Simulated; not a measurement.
**Wannier-function calculation of MgS**

System: MgS (2 atoms in the cell).
Method: DFT, PBE, plane waves, PAW, no spin polarisation.

The structure derives from an entry of the Crystallography Open Database. The geometry comes from this level: r2SCAN. It belongs to a series of runs on one base structure; here: loose tolerance. Figures and captions count atoms from 1; the log counts them from 0 in places.

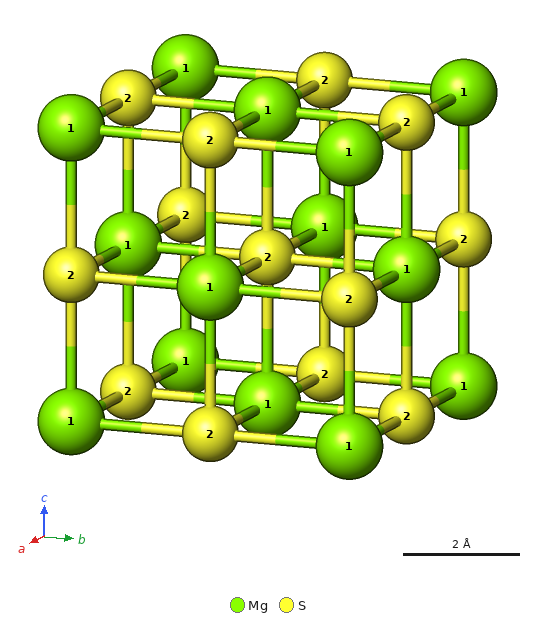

Figure 1. The structure as given in the input (ball-and-stick view of the cell 4 times as large as that of the calculation, set on its symmetry axes, seen slightly off an axis; atoms are numbered from 1 in the order of the input). Near neighbours in the crystal (not all of them lie inside the picture): Mg has 6 S at 2.60 Å; S has 6 Mg at 2.60 Å.

### Input file
```yaml
crystal:
  lattice:
    - [0.0, 2.60151774, 2.60151774]
    - [2.60151774, 0.0, 2.60151774]
    - [2.60151774, 2.60151774, 0.0]
  atoms:
    - { symbol: Mg, position: [0.0, 0.0, 0.0] }
    - { symbol: S, position: [0.5, 0.5, 0.5] }
kpoints:
  mp_grid: { grid: [6, 6, 6] }
  band_path:
    path:
      - [[0.0, 0.0, 0.0], [0.5, -1.273099841065e-34, 0.5], [0.625, 0.25, 0.625]]
      - [[0.375, 0.375, 0.75], [0.0, 0.0, 0.0], [0.5, 0.5, 0.5], [0.5, 0.25, 0.75], [0.5, -1.273099841065e-34, 0.5]]
    npoints: 10
hamiltonian:
  xc: pbe
scf:
  occupations: { method: fixed }
  n_extra_bands: 6
output:
  forces: false
  stress: false
  eigenvalues: true
  wannier:
    kmesh: [6, 6, 6]
    projections: [{ species: Mg, l: s, shell: 3 }, { species: S, l: p, shell: 3 }]
    minimise: true
    write_hr: true
    conv_tol: 0.001
    max_iter: 1000
    disentanglement: { window: [-3.61, 21.18], frozen_window: [-0.61, 9.98] }
  write_density: true
  write_potential: true
  elf: true
  volumetric_format: npy
```

### File wannier.win
```
! dft wannier90 interface
! projections by site (counted from 0) and shell: 0 3S, 1 3P
! states of the run's bands (counted from 1): 1-18
num_bands = 18
num_wann  = 4
num_iter  = 2000
conv_tol = 1e-3
conv_window = 5
dis_win_min = -3.61
dis_win_max = 21.18
dis_froz_min = -0.61
dis_froz_max = 9.98
dis_num_iter = 10000
guiding_centres = true
write_hr = true

begin unit_cell_cart
Ang
                      0.0               2.60151774               2.60151774
               2.60151774                      0.0               2.60151774
               2.60151774               2.60151774                      0.0
end unit_cell_cart

begin atoms_frac
Mg                       0.0                      0.0                      0.0
S                        0.5                      0.5                      0.5
end atoms_frac

mp_grid = 6 6 6
```

Hardware: 4 threads of Intel Xeon @ 2.50GHz (Skylake/Cascade Lake), 189 GiB of memory available, shared host.

Run as:
```bash
dft run input.yaml --threads 4 --pin off --max-ram 3686MiB --backend cpu --events-out ev --progress --plain --runs-dir out
```

### Log
```
scf.n_extra_bands = 6 over 8 filled bands (N_el = 16.0): the run solves 14 bands
Engine: dft, x86_64-unknown-linux-gnu
Pseudopotentials: kind: paw
Pseudopotential: Mg, paw, valence charge 10, recommended cutoff 420 eV (normal), Mg.paw
Pseudopotential: S, paw, valence charge 6, recommended cutoff 420 eV (normal), S.paw
Functional definition: PBE
  parameter kappa = 0.804
  parameter beta = 0.06672455060314922
  exchange = pbe_x(kappa = kappa, mu = beta*pi^2/3)
  correlation = pbe_c(beta = beta)
Crystal: 2 atoms, lattice volume = 35.214 Å³
Basis set: ecut = 420 eV, 701 PW (Γ)
Bands: 14, of which v1, the nominal top of the filled ones, is band 8 counted from 1 (7 counted from 0)
Symmetry: 48 space group operations
Space group: Fm-3m (ITA 225), of the structure as read, at distance tolerance 3.3e-5 Å
k-points: 16 of 216
Non-local potential: Mg, projectors of the file, l = 0: 3, l = 1: 2, l = 2: 1
Non-local potential: S, projectors of the file, l = 0: 2, l = 1: 2, l = 2: 2
PAW form: soft (Blöchl's): semilocal exchange-correlation on the pseudo side does not see the compensation charge
PAW one-centre angular grid: Mg, 110 points (default); XC on 64 Gauss nodes
PAW one-centre angular grid: S, 110 points (default); XC on 64 Gauss nodes
Initial density: superposition of atomic densities (neutral atoms: chi_scale 0, normalization atom), corrected by the library's trained network
Initial wavefunctions: pseudopotential atomic-orbital guess
Functional: x = pbe(κ = 0.804, μ = 0.2195149727645171), c = pbe(β = 0.06672455060314922)
SCF iter   1: F=—  HF=-2828.744402 eV  |F-HF|=—  |Δ(HF+E_count)|=         —  Δρ=3.70e-4  dr2=2.36e-5  ethr=1.77e-3  ⟨swp⟩=5.4  Hψ=1129  notcnv=0  defer=57
preconditioner: auto → none  [insulator: Δε(μ)=2.782 eV  Ē_g=13.472 eV  n_scr=8 (ndim 8)  ℏωp=17.7 eV  f_vac=0.000  ε∞_Penn≈2.7]
SCF iter   2: F=—  HF=-2828.744175 eV  |F-HF|=—  |Δ(HF+E_count)|=   2.27e-4  Δρ=3.38e-4  dr2=5.71e-5  ethr=1.48e-7  ⟨swp⟩=3.0  Hψ=550  notcnv=0  defer=60
SCF iter   3: F=—  HF=-2828.744175 eV  |F-HF|=—  |Δ(HF+E_count)|=   3.32e-7  Δρ=1.25e-4  dr2=3.03e-6  ethr=1.48e-7  ⟨swp⟩=2.0  Hψ=259  notcnv=0  defer=61
SCF iter   4: F=—  HF=-2828.744190 eV  |F-HF|=—  |Δ(HF+E_count)|=   1.49e-5  Δρ=7.50e-5  dr2=2.46e-6  ethr=1.89e-8  ⟨swp⟩=2.0  Hψ=261  notcnv=0  defer=61
SCF iter   5: F=—  HF=-2828.744190 eV  |F-HF|=—  |Δ(HF+E_count)|=   2.46e-7  Δρ=4.28e-5  dr2=9.69e-7  ethr=1.54e-8  ⟨swp⟩=1.0  Hψ=197  notcnv=0  defer=61
SCF iter   6: F=-2828.744189 eV  HF=-2828.744190 eV  |F-HF|=7.20e-8  |Δ(HF+E_count)|=   2.86e-7  Δρ=1.33e-5  dr2=9.78e-8  ethr=6.25e-10  ⟨swp⟩=6.1  Hψ=1039  notcnv=0
SCF 1 converged in 6 iterations: F = -2828.744189 eV  dr2 = 9.78e-8
  greatest PAW one-centre occupation: 1.000 electrons in one spin orbital (limit 2), on the Mg atom at site 0 (counted from 0), in its partial waves of l = 0
```

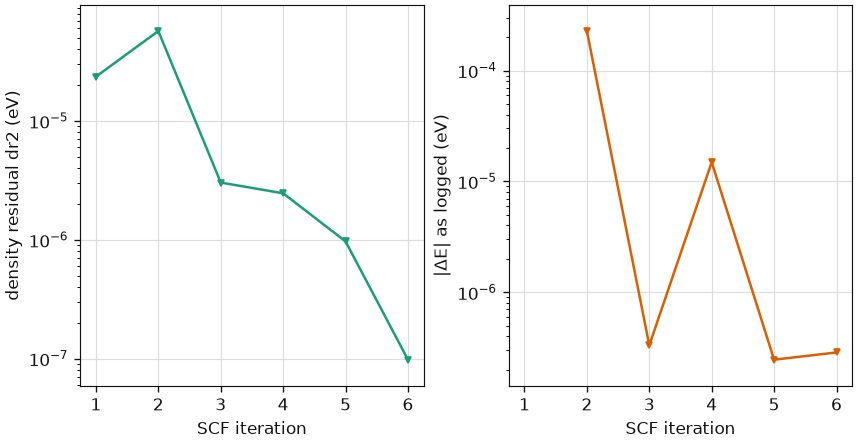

Figure 2. Convergence of the self-consistent field: density residual dr2 and size of the energy change against the SCF iteration. The residual comes down, with one marked jump up, by a factor of about 2.5, at step 2.

```
NSCF: frozen V_eff on 62 k-points
NSCF: frozen V_eff on 19 k-points
the Wannier pass solved 19 of the 216 points of its mesh, and has the states at the others by symmetry: states obtained by the crystal's operations at points that were solved too leave a residual of 4.14e-13 eV (read by the count's bands and the next), within 4.17e-6 eV
NSCF: frozen V_eff on 19 k-points
the Wannier pass solved 19 of the 216 points of its mesh, and has the states at the others by symmetry: states obtained by the crystal's operations at points that were solved too leave a residual of 2.13e-13 eV (read by the count's bands and the next), within 4.17e-6 eV
NSCF: frozen V_eff on 19 k-points
the Wannier pass solved 19 of the 216 points of its mesh, and has the states at the others by symmetry: states obtained by the crystal's operations at points that were solved too leave a residual of 3.44e-13 eV (read by the count's bands and the next), within 4.17e-6 eV
SCF converged after 6 iterations
Free energy (F): -2828.744189 eV
Harris-Foulkes:  -2828.744190 eV  (|F-HF|=7.20e-8)
Internal energy: -2828.744189 eV  (E = F + TS)
E sigma→0 (E₀):  -2828.744189 eV
Fermi energy:    6.392827 eV
--- Per-component energies (eV) ---
  E_band       = -331.785813
  E_kinetic    = 185.314874
  E_local      = -1665.860139  (includes V_loc(G=0)·N_el)
  E_nonlocal   = 123.406538
  E_hartree    = 593.018879
  E_xc         = -127.753329
  E_vxc        = -127.047271  (∫ρ·V_xc dr)
  E_paw        = -893.077928  (= ΣΔE_a)
  E_vpaw       = -33.636777  (= ΣTr[D̂ρ^β])
  E_aug_tail   = -0.000002  (compensation charges beyond the density's cutoff)
  E_ewald      = -1043.793083
  E_smearing   = -0.000000  (= −TS)
  E_closure    = -0.000000  (closes the sum)
  Σ components = -2828.744189   (vs F -2828.744189, Δ=0.00e0)
--- Band table (eV; the first three rows and the last of 16) ---
  k-point 0: bands = ["-68.3298", "-35.0814", "-35.0814", "-35.0814", "-6.2739", "6.3928", "6.3928", "6.3928", "10.1154", "14.3079", "14.3079", "14.3079", "16.6513", "16.6513"]
  k-point 1: bands = ["-68.3297", "-35.0831", "-35.0816", "-35.0816", "-6.0086", "4.7670", "6.2240", "6.2240", "11.2098", "14.0271", "14.5706", "14.5706", "15.9876", "15.9876"]
  k-point 2: bands = ["-68.3296", "-35.0863", "-35.0821", "-35.0821", "-5.3687", "2.5564", "5.9316", "5.9316", "11.1755", "13.7113", "13.7113", "15.7386", "17.8262", "17.8262"]
  k-point 15: bands = ["-68.3294", "-35.0864", "-35.0847", "-35.0839", "-4.5624", "2.6508", "3.8196", "4.1843", "10.8082", "12.5975", "15.5323", "16.1633", "20.2159", "21.3891"]
Wannier search: line search 1 of at most 1000: gauge-dependent spread (as the search counts it) 0.2384129 Å², largest recent change 5.0e-2 Å² and fall left 4.0e-5 Å² against conv_tol 1.0e-3 Å², 0 stops escaped
```

### File rho_z.tsv
```
# z_ang	rho[e/angstrom^3]
# format = dft-planar-average/11
# lattice	0.000000000	2.601517740	2.601517740
# lattice	2.601517740	0.000000000	2.601517740
# lattice	2.601517740	2.601517740	0.000000000
# sites	2
# site	12	0.000000000	0.000000000	0.000000000
# site	16	2.601517740	2.601517740	2.601517740
0.000000	1.168349e0
0.147164	1.056509e0
0.294328	7.856365e-1
0.441492	4.976266e-1
0.588656	3.057227e-1
0.735820	2.331230e-1
0.882984	2.376005e-1
1.030148	2.711521e-1
1.177313	3.078926e-1
1.324477	3.364701e-1
1.471641	3.519724e-1
1.618805	3.562000e-1
1.765969	3.555442e-1
1.913133	3.555442e-1
2.060297	3.562000e-1
2.207461	3.519724e-1
2.354625	3.364701e-1
2.501789	3.078926e-1
2.648953	2.711521e-1
2.796117	2.376005e-1
2.943281	2.331230e-1
3.090445	3.057227e-1
3.237609	4.976266e-1
3.384774	7.856365e-1
3.531938	1.056509e0
```

### File v_z.tsv
```
# z_ang	v_es[eV]	v_tot[eV]
# format = dft-planar-average/11
# xc	pbe
# density_cutoff_ev	1680
# datasets	Mg=:simpson_from_first_knot:soft	S=:simpson_from_first_knot:soft
# lattice	0.000000000	2.601517740	2.601517740
# lattice	2.601517740	0.000000000	2.601517740
# lattice	2.601517740	2.601517740	0.000000000
# sites	2
# site	12	0.000000000	0.000000000	0.000000000
# site	16	2.601517740	2.601517740	2.601517740
0.000000	-4.213425e-1	-9.038430e0
0.147164	-4.669062e-2	-8.684696e0
0.294328	9.828542e-1	-7.709736e0
0.441492	2.399934e0	-6.378074e0
0.588656	3.820029e0	-5.060272e0
0.735820	4.836388e0	-4.176552e0
0.882984	5.119503e0	-4.112922e0
1.030148	4.660291e0	-4.869349e0
1.177313	3.818224e0	-6.062902e0
1.324477	3.032438e0	-7.252379e0
1.471641	2.520604e0	-8.160295e0
1.618805	2.265246e0	-8.728593e0
1.765969	2.168836e0	-9.001892e0
1.913133	2.168836e0	-9.001892e0
2.060297	2.265246e0	-8.728593e0
2.207461	2.520604e0	-8.160295e0
2.354625	3.032438e0	-7.252379e0
2.501789	3.818224e0	-6.062902e0
2.648953	4.660291e0	-4.869349e0
2.796117	5.119503e0	-4.112922e0
2.943281	4.836388e0	-4.176552e0
3.090445	3.820029e0	-5.060272e0
3.237609	2.399934e0	-6.378074e0
3.384774	9.828542e-1	-7.709736e0
3.531938	-4.669062e-2	-8.684696e0
```

### File wannier.spreads.toml
```
omega_i_ang2 = 8.64558204254206
omega_d_ang2 = 0.0000000000000000000000000004903648673824035
omega_od_ang2 = 0.23832799937401344
omega_total_ang2 = 8.883910041916073
least_projectability = 0.28101274703231827
b_vectors_match_mmn = true
n_iter = 6
converged = true
rejected_fitted_steps = 0
dis_converged = true
dis_n_iter = 98
dis_n_moved = 0
dis_level_miss = 0.0046470243675990775

[[wannier]]
r = [2.6015177399999905, 2.6015177399999905, 2.6015177399999905]
spread = 1.8878664066128543

[[wannier]]
r = [2.6015177399999905, 2.6015177399999905, 2.6015177399999905]
spread = 1.8878664066179276

[[wannier]]
r = [2.6015177399999985, 2.601517739999998, 2.601517739999998]
spread = 1.887866406622937

[[wannier]]
r = [0.000000000000002479993978086075, -0.000000000000005743050256872991, -0.0000000000000044949575804930756]
spread = 3.2203108220625203

[[curvature_check]]
after_line_search = 6
omega_tilde_before_ang2 = 0.23832799937401344
krylov_steps = 11
lowest_ritz_value_ang2 = 0.0025362954649139303
residual_ang2 = 9.85831865312707e-12
settled = true
outcome = "no-negative-curvature"
```

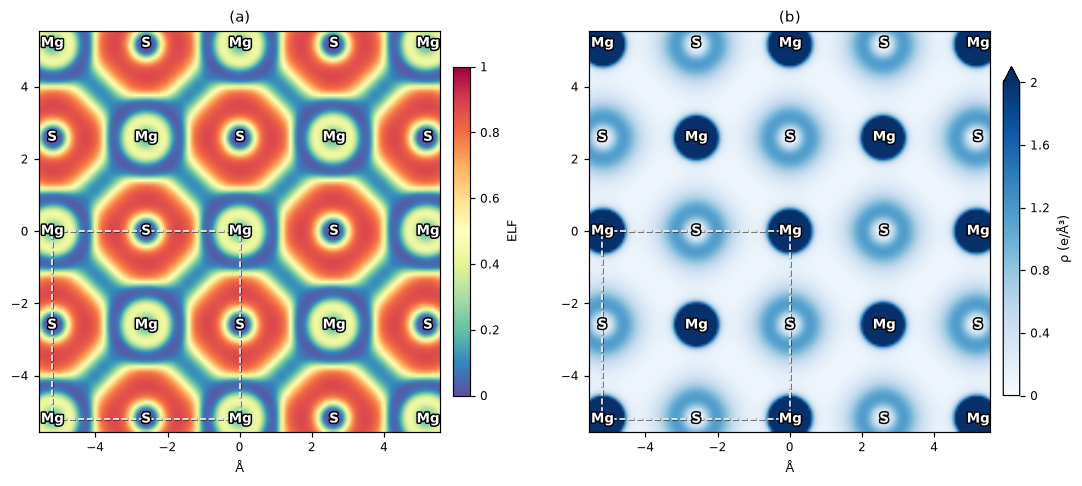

Figure 3. (a) ELF; (b) valence charge density (pseudo) on the (100) plane of the conventional cell. The plane passes through Mg and S nuclei. Mg–S (2.60 Å): ρ at the midpoint is about 0.27 e/Å³; the ELF is about 0.75 at the midpoint, as expected for two separate closed shells. Away from the nuclei the density in this plane falls to 0.09 e/Å³ at its lowest. Core electrons are frozen (PAW), so the fields are smoothed inside the atomic spheres.

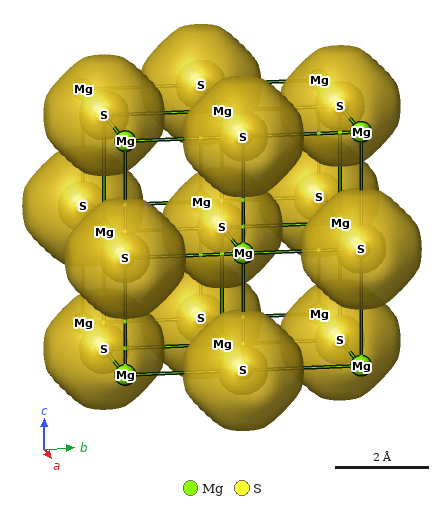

Figure 4. Isosurface of the electron localisation function at 0.7 (yellow), seen slightly off an axis. Core shells and regions of very low density are left out. Sticks mark near contacts. The outline is the cell set on symmetry axes. Values along the shortest contacts: Mg–S (2.60 Å): the ELF is about 0.75 at the midpoint, as expected for ionic bonding with no shared pair.

### Key numbers

| quantity | value |
| --- | --- |
| outcome | converged |
| space group (tolerance 0.01 Å) | Fm-3m (225) |
| electrons treated | 16 |
| free energy | −2828.7442 eV |
| total spread of the Wannier functions | 8.884 Å² |
| Fermi energy | 6.393 eV |
| gap on the k-point mesh | 2.79 eV |
| wall time | 7.7 s (CPU time 12 s) |
| peak memory | 0.36 GiB |

Settings chosen away from the usual ones: loose tolerance.
